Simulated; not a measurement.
# CH₅GaGe: one molecule under many settings

How do the results and run time of CH₅GaGe respond when the settings are drawn wide?

Program: an electronic-structure code, Gaussian basis. Level of theory: the settings change from run to run. These are calculated values, not measurements.

### 1 The geometry

An earlier PBE0-D4 in a triple-zeta def2 set relaxation fixed the geometry.

8 atoms, charge 0, spin multiplicity 1.

Atoms are counted from 1 here; the program's logs count them from 0.

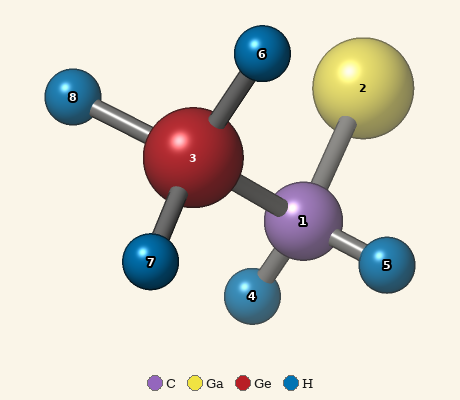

The structure; carbon purple, gallium yellow, germanium red, hydrogen blue; atoms are numbered from 1 in the order of the file.

### 2 B97M-V/aug-pcseg-2

in.yaml reads:

```yaml
crystal:
  periodic: [false, false, false]
  atoms:
    - {symbol: C, position_ang: [-0.363068, 0.620797, -0.679915]}
    - {symbol: Ga, position_ang: [-1.057478, 2.290808, 0.262879]}
    - {symbol: Ge, position_ang: [0.412857, -0.732604, 0.488872]}
    - {symbol: H, position_ang: [-1.189475, 0.161176, -1.237078]}
    - {symbol: H, position_ang: [0.397621, 0.919416, -1.412598]}
    - {symbol: H, position_ang: [1.603419, -0.138808, 1.270799]}
    - {symbol: H, position_ang: [0.920194, -1.974716, -0.271242]}
    - {symbol: H, position_ang: [-0.632072, -1.203269, 1.522482]}
basis:
  gaussian: {orbitals: aug-pcseg-2}
hamiltonian: {xc: {name: B97M-V}}
output: {forces: true}
```

Started as:

```bash
$ dft run in.yaml --threads 2 --pin off --events-out ev --progress --plain --max-ram 4352MiB
```

What it wrote, cut to the lines that bear on the results:

```text
Functional definition: B97M-V
  name "B97M-V"
  cite "Mardirossian & Head-Gordon, J. Chem. Phys. 142, 074111 (2015) doi:10.1063/1.4907719"
  cite "Becke, J. Chem. Phys. 107, 8554 (1997) doi:10.1063/1.475007"
  cite "Vydrov & Van Voorhis, J. Chem. Phys. 133, 244103 (2010) doi:10.1063/1.3521275"
  # Of w^i u^j: cxij and so on, Table III.
[...]
  gx(w, u) = cx00 + cx01*u + cx02*u^2 + (cx10 + cx11*u)*w
  gss(w, u) = css00 + css02*u^2 + css10*w + (css32*w^3 + css42*w^4)*u^2
  gos(w, u) = cos00 + cos01*u + cos03*u^3 + cos10*w + cos32*w^3*u^2
[...]
      + integral(e_c_pw_mod_opposite_spin*gos(b97_w_opposite, b97_u_opposite)) + vv10(b, c)
1386 factors; their error is unknown
[...]
mean field -109995.31702052 eV, -4042.2533430003 hartree, gradient 3.4e-5 eV, S^2 0.000000; 0 other end points of the search recorded, 0 dependent functions left out
[...]
reference -109995.31712353 eV, -4042.2533467860 hartree; 37, 37 occupied and 242, 242 virtual orbitals, 1386 factors
Total energy: -109995.31712353 eV, -4042.2533467860 hartree
Atom 0 at    -0.363068     0.620797    -0.679915 Å, force     0.014214    -0.049140    -0.086254 eV/Å
Atom 1 at    -1.057478     2.290808     0.262879 Å, force    -0.013260     0.028084    -0.000122 eV/Å
Atom 2 at     0.412857    -0.732604     0.488872 Å, force     0.000071    -0.005636    -0.045143 eV/Å
Atom 3 at    -1.189475     0.161176    -1.237078 Å, force     0.131692     0.063262     0.059174 eV/Å
Atom 4 at     0.397621     0.919416    -1.412598 Å, force    -0.119452    -0.056536     0.087374 eV/Å
Atom 5 at     1.603419    -0.138808     1.270799 Å, force    -0.034424    -0.014580    -0.021392 eV/Å
Atom 6 at     0.920194    -1.974716    -0.271242 Å, force    -0.008685     0.021219     0.037312 eV/Å
Atom 7 at    -0.632072    -1.203269     1.522482 Å, force     0.029846     0.013327    -0.030950 eV/Å
Dipole moment:    -0.075324     0.115425    -0.180499 e Å
```

Run time: 21 s. Hardware: 2 threads of AMD EPYC 7B13, shared host; peak memory 0.54 GiB.

Largest force 0.158 eV/Å, dipole 1.09 D.

### 3 wB97/def2-mTZVP

This run has multiplicity 3, restricted open-shell orbitals, high accuracy.

Edit in.yaml of step 2 so:

```diff
@@ -12,4 +12,6 @@
 basis:
-  gaussian: {orbitals: aug-pcseg-2}
-hamiltonian: {xc: {name: B97M-V}}
+  gaussian: {orbitals: def2-mTZVP}
+magnetization: {spin_polarized: false, initial_magnetization: 2}
+hamiltonian: {xc: {name: wB97}}
+accuracy: high
 output: {forces: true}
```

Same command.

What it wrote, cut to the lines that bear on the results:

```text
Functional definition: wB97
  name "wB97"
  cite "Chai & Head-Gordon, J. Chem. Phys. 128, 084106 (2008) doi:10.1063/1.2834918"
  cite "Becke, J. Chem. Phys. 107, 8554 (1997) doi:10.1063/1.475007"
[...]
  # The coefficients of nought are those of the uniform gas.
[...]
      + integral(e_c_pw_opposite_spin*poly(b97_u_opposite, 1, cos1, cos2, cos3, cos4))
2071 factors; integrals over basis functions are off by at most 4.4e-9 eV
566 factors; integrals over basis functions are off by at most 3.5e-9 eV
[...]
mean field -110019.38275939 eV, -4043.1377425917 hartree, gradient 1.1e-8 eV, S^2 2.000000; 2 other end points of the search recorded, 0 dependent functions left out
[...]
reference -110019.38275890 eV, -4043.1377425736 hartree; 38, 36 occupied and 68, 70 virtual orbitals, 2071 factors
Total energy: -110019.38275890 eV, -4043.1377425736 hartree
Atom 0 at    -0.363068     0.620797    -0.679915 Å, force     0.241198    -0.693758    -0.773271 eV/Å
Atom 1 at    -1.057478     2.290808     0.262879 Å, force     0.001732     0.015782     0.071066 eV/Å
Atom 2 at     0.412857    -0.732604     0.488872 Å, force     0.100125    -0.028363     0.739812 eV/Å
Atom 3 at    -1.189475     0.161176    -1.237078 Å, force    -0.057630     0.259822     0.171817 eV/Å
Atom 4 at     0.397621     0.919416    -1.412598 Å, force    -0.133369     0.225473     0.181659 eV/Å
Atom 5 at     1.603419    -0.138808     1.270799 Å, force    -0.108871    -0.044156    -0.122065 eV/Å
Atom 6 at     0.920194    -1.974716    -0.271242 Å, force    -0.122929     0.222056    -0.123505 eV/Å
Atom 7 at    -0.632072    -1.203269     1.522482 Å, force     0.079745     0.043144    -0.145513 eV/Å
Dipole moment:     0.050089    -0.154382    -0.211752 e Å
```

Run time: 3.8 min. Hardware: 2 threads of AMD EPYC 7B13, shared host; peak memory 0.93 GiB.

Largest force 1.067 eV/Å, dipole 1.28 D.

### 4 revPBE/def2-mTZVP

This run has coordinates scaled by 1.05, a grid of angular degree 47, D4 dispersion.

in.yaml reads:

```yaml
crystal:
  periodic: [false, false, false]
  atoms:
    - {symbol: C, position_ang: [-0.381221, 0.651836, -0.713911]}
    - {symbol: Ga, position_ang: [-1.110352, 2.405349, 0.276023]}
    - {symbol: Ge, position_ang: [0.433500, -0.769234, 0.513316]}
    - {symbol: H, position_ang: [-1.248948, 0.169235, -1.298931]}
    - {symbol: H, position_ang: [0.417502, 0.965387, -1.483227]}
    - {symbol: H, position_ang: [1.683590, -0.145748, 1.334339]}
    - {symbol: H, position_ang: [0.966204, -2.073452, -0.284804]}
    - {symbol: H, position_ang: [-0.663676, -1.263433, 1.598606]}
basis:
  gaussian: {orbitals: def2-mTZVP, final_grid: {core_spheres: 20, valence_spheres: 16, degree: 47}}
hamiltonian: {xc: {name: revPBE}, dispersion: d4}
```

Launched as before.

What it wrote:

```text
Functional definition: revPBE
  name "revPBE"
  cite "Zhang & Yang, Phys. Rev. Lett. 80, 890 (1998) doi:10.1103/PhysRevLett.80.890"
  cite "Perdew, Burke & Ernzerhof, Phys. Rev. Lett. 77, 3865 (1996) doi:10.1103/PhysRevLett.77.3865"
  parameter kappa = 1.245
  parameter beta = 0.06672455060314922
  exchange = pbe_x(kappa = kappa, mu = beta*pi^2/3)
  correlation = pbe_c(beta = beta)
1122 factors; their error is unknown
mean field evaluation 1: about -109994.3511 eV, gradient 7.4e1 eV
mean field evaluation 2: about -109936.2022 eV, gradient 1.3e2 eV
mean field evaluation 4: about -110004.8765 eV, gradient 1.8e1 eV
mean field evaluation 8: about -110005.6582 eV, gradient 9.5e-2 eV
mean field evaluation 16: about -110005.6208 eV, gradient 3.1e-5 eV
mean field -110005.62080035 eV, -4042.6319999252 hartree, gradient 3.1e-5 eV, S^2 0.000000; 0 other end points of the search recorded, 0 dependent functions left out
reference -110005.62084968 eV, -4042.6320017380 hartree; 37, 37 occupied and 69, 69 virtual orbitals, 1122 factors
Total energy: -110006.08504487 eV, -4042.6490605965 hartree
```

Wall time 1.9 s (2 threads of AMD EPYC 7B13, shared host).

### 5 wB97M-V/cc-pVTZ-DK

in.yaml reads:

```yaml
crystal:
  periodic: [false, false, false]
  atoms:
    - {symbol: C, position_ang: [-0.363068, 0.620797, -0.679915]}
    - {symbol: Ga, position_ang: [-1.057478, 2.290808, 0.262879]}
    - {symbol: Ge, position_ang: [0.412857, -0.732604, 0.488872]}
    - {symbol: H, position_ang: [-1.189475, 0.161176, -1.237078]}
    - {symbol: H, position_ang: [0.397621, 0.919416, -1.412598]}
    - {symbol: H, position_ang: [1.603419, -0.138808, 1.270799]}
    - {symbol: H, position_ang: [0.920194, -1.974716, -0.271242]}
    - {symbol: H, position_ang: [-0.632072, -1.203269, 1.522482]}
basis:
  gaussian: {orbitals: cc-pVTZ-DK}
hamiltonian: {xc: {name: wB97M-V}}
output: {forces: true}
```

The command is unchanged.

What it wrote:

```text
Functional definition: wB97M-V
  name "wB97M-V"
  cite "Mardirossian & Head-Gordon, J. Chem. Phys. 144, 214110 (2016) doi:10.1063/1.4952647"
  cite "Becke, J. Chem. Phys. 107, 8554 (1997) doi:10.1063/1.475007"
  cite "Vydrov & Van Voorhis, J. Chem. Phys. 133, 244103 (2010) doi:10.1063/1.3521275"
  # Of w^i u^j: cxij and so on, Table III.
  parameter omega = 0.3/bohr
  parameter cx = 0.15
  parameter cx01 = 1.007
  parameter cx10 = 0.259
  parameter css00 = 0.443
  parameter css04 = -1.437
  parameter css10 = -4.535
  parameter css20 = -3.390
  parameter css43 = 4.278
  parameter cos00 = 1.000
  parameter cos10 = 1.358
  parameter cos20 = 2.924
  parameter cos21 = -8.812
  parameter cos60 = -1.390
  parameter cos61 = 9.142
  parameter b = 6.0
  parameter c = 0.01
  gx(w, u) = 1 - cx + cx01*u + cx10*w
  gss(w, u) = css00 + css04*u^4 + css10*w + css20*w^2 + css43*w^4*u^3
  gos(w, u) = cos00 + cos10*w + (cos20 + cos21*u)*w^2 + (cos60 + cos61*u)*w^6
  exchange = spin_sum(e_x_unif_sr(omega)*gx(b97_w, b97_u_x)) + cx*exact_x_sr(omega) + exact_x_lr(omega)
  correlation = spin_sum(e_c_pw_mod_same_spin*gss(b97_w, b97_u_same))
      + integral(e_c_pw_mod_opposite_spin*gos(b97_w_opposite, b97_u_opposite)) + vv10(b, c)
1259 factors; their error is unknown
296 factors; integrals over basis functions are off by at most 6.7e-6 eV
mean field evaluation 1: about -111110.6348 eV, gradient 4.8e1 eV
mean field evaluation 2: about -111110.8045 eV, gradient 4.5e1 eV
mean field evaluation 4: about -111115.7726 eV, gradient 7.9e-1 eV
mean field evaluation 8: about -111116.0675 eV, gradient 4.7e-2 eV
mean field -111116.06752557 eV, -4083.4401643889 hartree, gradient 8.9e-5 eV, S^2 0.000000; 0 other end points of the search recorded, 0 dependent functions left out
the calculation of the forces begins
reference -111116.06757702 eV, -4083.4401662798 hartree; 37, 37 occupied and 149, 149 virtual orbitals, 1259 factors
Total energy: -111116.06757702 eV, -4083.4401662798 hartree
Relativity: scalar
Atom 0 at    -0.363068     0.620797    -0.679915 Å, force     0.006459    -0.014869    -0.007389 eV/Å
Atom 1 at    -1.057478     2.290808     0.262879 Å, force     0.028131    -0.063776    -0.023328 eV/Å
Atom 2 at     0.412857    -0.732604     0.488872 Å, force     0.055208    -0.091281     0.082682 eV/Å
Atom 3 at    -1.189475     0.161176    -1.237078 Å, force     0.070258     0.026208     0.039643 eV/Å
Atom 4 at     0.397621     0.919416    -1.412598 Å, force    -0.056775    -0.034210     0.054137 eV/Å
Atom 5 at     1.603419    -0.138808     1.270799 Å, force    -0.184031    -0.095816    -0.115586 eV/Å
Atom 6 at     0.920194    -1.974716    -0.271242 Å, force    -0.086258     0.205079     0.127235 eV/Å
Atom 7 at    -0.632072    -1.203269     1.522482 Å, force     0.167008     0.068665    -0.157395 eV/Å
Dipole moment:    -0.070707     0.109558    -0.164291 e Å
```

Run time: 12 s. Hardware: 2 threads of AMD EPYC 7B13, shared host; peak memory 0.7 GiB.

Largest force 0.256 eV/Å, dipole 1.01 D.

(Continued in part 2 of 2.)
